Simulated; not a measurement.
**Single-point calculation of GaP**

System: GaP (2 atoms in the cell).
Method: DFT, PBEsol, plane waves, PAW, no spin polarisation.

The structure derives from an entry of the Crystallography Open Database.

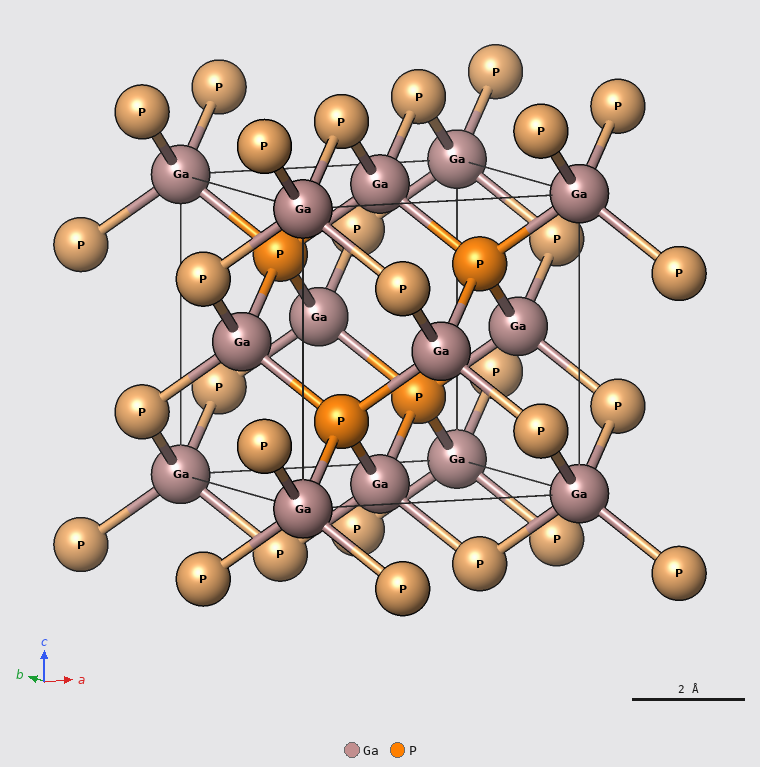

*The structure (ball-and-stick view of the cell 4 times as large as that of the calculation, set on its symmetry axes, seen slightly off an axis; neighbours outside the cell are drawn fainter).*

Input file
```yaml
crystal:
  lattice:
    - [0.0, 2.7192250973, 2.7192250973]
    - [2.7192250973, 0.0, 2.7192250973]
    - [2.7192250973, 2.7192250973, 0.0]
  atoms:
    - { symbol: Ga, position: [0.0, 0.0, 0.0] }
    - { symbol: P, position: [0.75, 0.75, 0.75] }
  symmetry: { detect: false }
basis:
  ecutwfc: 420
kpoints:
  mp_grid: { grid: [8, 8, 8] }
hamiltonian:
  xc: pbesol
scf:
  occupations: { method: fixed }
output:
  forces: true
  eigenvalues: true
  stress: true
```

Run as:
```bash
dft run input.yaml --threads 1 --pin off --max-ram 3072MiB --backend cpu --events-out ev --progress --plain --runs-dir out
```

The program's output
```
Engine: dft, x86_64-unknown-linux-gnu
Pseudopotentials: kind: paw
Pseudopotential: Ga, paw, valence charge 13, recommended cutoff 420 eV (normal), Ga.paw
Pseudopotential: P, paw, valence charge 5, recommended cutoff 420 eV (normal), P.paw
Functional definition: PBEsol
  exchange = pbesol_x
  correlation = pbesol_c
Crystal: 2 atoms, lattice volume = 40.213 Å³
Basis set: ecut = 420 eV, 749 PW (Γ), exchange–correlation on 54×54×54 points (8 copies of the dense FFT grid, shifted against one another)
Bands: 13, of which v1, the nominal top of the filled ones, is band 9 counted from 1 (8 counted from 0)
Symmetry: 1 space group operations
k-points: 260 of 512 (time reversal used)
Non-local potential: Ga, projectors of the file, l = 0: 2, l = 1: 2, l = 2: 3, l = 3: 1
Non-local potential: P, projectors of the file, l = 0: 2, l = 1: 2, l = 2: 2
PAW form: soft (Blöchl's): semilocal exchange-correlation on the pseudo side does not see the compensation charge
PAW frozen core: Ga, regenerated for the run's functional, and the local potential with it (the file was generated under x = pbe(κ = 0.804, μ = 0.2195149727645171), c = pbe(β = 0.06672455060314922))
PAW frozen core: P, regenerated for the run's functional, and the local potential with it (the file was generated under x = pbe(κ = 0.804, μ = 0.2195149727645171), c = pbe(β = 0.06672455060314922))
PAW one-centre angular grid: Ga, 590 points (default); XC on 64 Gauss nodes
PAW one-centre angular grid: P, 110 points (default); XC on 64 Gauss nodes
Initial density: superposition of atomic densities (neutral atoms: chi_scale 0, normalization atom), corrected by the library's trained network
Initial wavefunctions: pseudopotential atomic-orbital guess
Functional: x = pbesol(κ = 0.804, μ = 0.12345679012345678), c = pbesol(β = 0.046)
SCF iter   1: F=—  HF=-4484.059770 eV  |F-HF|=—  |Δ(HF+E_count)|=         —  Δρ=4.46e-3  dr2=1.29e-2  ethr=1.77e-3  ⟨swp⟩=5.0  Hψ=17847  notcnv=0  defer=479
preconditioner: auto → none  [insulator: Δε(μ)=1.438 eV  Ē_g=15.463 eV  n_scr=14 (ndim 8)  ℏωp=24.8 eV  f_vac=0.011  ε∞_Penn≈3.6]
SCF iter   2: F=—  HF=-4484.054938 eV  |F-HF|=—  |Δ(HF+E_count)|=   4.83e-3  Δρ=1.71e-3  dr2=9.33e-4  ethr=7.19e-5  ⟨swp⟩=2.7  Hψ=6991  notcnv=0  defer=513
SCF iter   3: F=—  HF=-4484.054782 eV  |F-HF|=—  |Δ(HF+E_count)|=   1.56e-4  Δρ=5.03e-4  dr2=1.14e-4  ethr=5.19e-6  ⟨swp⟩=2.8  Hψ=6594  notcnv=0  defer=510
SCF iter   4: F=—  HF=-4484.054754 eV  |F-HF|=—  |Δ(HF+E_count)|=   2.74e-5  Δρ=2.52e-4  dr2=1.74e-5  ethr=6.31e-7  ⟨swp⟩=2.0  Hψ=6211  notcnv=0  defer=491
SCF iter   5: F=—  HF=-4484.054763 eV  |F-HF|=—  |Δ(HF+E_count)|=   8.71e-6  Δρ=3.81e-5  dr2=3.13e-7  ethr=9.66e-8  ⟨swp⟩=2.0  Hψ=4196  notcnv=0  defer=454
SCF iter   6: F=-4484.054763 eV  HF=-4484.054764 eV  |F-HF|=1.18e-8  |Δ(HF+E_count)|=   3.47e-7  Δρ=7.55e-6  dr2=1.24e-8  ethr=5.56e-10  ⟨swp⟩=9.9  Hψ=21559  notcnv=0
SCF 1 converged in 6 iterations: F = -4484.054763 eV  dr2 = 1.24e-8
  greatest PAW one-centre occupation: 0.994 electrons in one spin orbital (limit 2), on the Ga atom at site 0 (counted from 0), in its partial waves of l = 2
SCF converged after 6 iterations
Free energy (F): -4484.054763 eV
Harris-Foulkes:  -4484.054764 eV  (|F-HF|=1.18e-8)
Internal energy: -4484.054763 eV  (E = F + TS)
E sigma→0 (E₀):  -4484.054763 eV
Fermi energy:    7.079231 eV
--- Per-component energies (eV) ---
  E_band       = -59.091552
  E_kinetic    = 186.297861
  E_local      = -2197.306796  (includes V_loc(G=0)·N_el)
  E_nonlocal   = 460.094881
  E_hartree    = 1014.898508
  E_xc         = -129.760857
  E_vxc        = -119.126867  (∫ρ·V_xc dr)
  E_paw        = -2503.634004  (= ΣΔE_a)
  E_vpaw       = -418.843632  (= ΣTr[D̂ρ^β])
  E_aug_tail   = -0.000101  (compensation charges beyond the density's cutoff)
  E_ewald      = -1315.553331
  E_core_change = 0.909074  (= ΣΔE_core)
  E_smearing   = -0.000000  (= −TS)
  E_closure    = 0.000000  (closes the sum)
  Σ components = -4484.054763   (vs F -4484.054763, Δ=0.00e0)
--- Forces (eV/Å), atoms counted from 1 ---
  atom   1  Ga     0.00000081     0.00000032     0.00000008
  atom   2  P     -0.00000088     0.00000033    -0.00000028
  max |Σ_I F_I| component: 6.52e-7 eV/Å
--- Stress (GPa, compression-positive) ---
        0.000976       0.000003       0.000001
        0.000003       0.000975       0.000010
        0.000001       0.000010       0.000975
  P = ⅓ Tr σ = 0.0010 GPa (0.010 kbar)
--- Band table (eV; the first three rows and the last of 260) ---
  k-point 0: bands = ["-7.4868", "-7.4868", "-7.4868", "-7.3847", "-7.3847", "-5.4913", "7.0792", "7.0792", "7.0792", "8.8773", "10.8952", "10.8952", "10.8952"]
  k-point 1: bands = ["-7.5010", "-7.4820", "-7.4820", "-7.3848", "-7.3848", "-5.2861", "5.4252", "6.8432", "6.8432", "9.4934", "11.2508", "11.2508", "11.4811"]
  k-point 2: bands = ["-7.5322", "-7.4716", "-7.4716", "-7.3835", "-7.3835", "-4.7040", "3.1514", "6.4021", "6.4021", "9.1736", "11.7575", "11.7575", "13.3629"]
  k-point 259: bands = ["-7.5709", "-7.4614", "-7.4614", "-7.3771", "-7.3771", "-3.3825", "0.3475", "5.9407", "5.9407", "8.6815", "11.7151", "11.7151", "15.1748"]
```

Results in brief

- outcome: converged
- space group (tolerance 0.01 Å): F-43m (216)
- electrons treated: 18
- free energy: −4484.0548 eV
- Fermi energy: 7.079 eV
- gap on the k-point mesh: 1.50 eV
- pressure: 0.00 GPa
- largest force (length of the vector): under 0.001 eV/Å
- hardware: 1 thread of Intel Xeon @ 2.50GHz (Skylake/Cascade Lake), 189 GiB of memory available, shared host
- wall time: 25 s
- peak memory: 0.46 GiB

Settings chosen away from the usual ones: crystal.symmetry set to {"detect": false}.
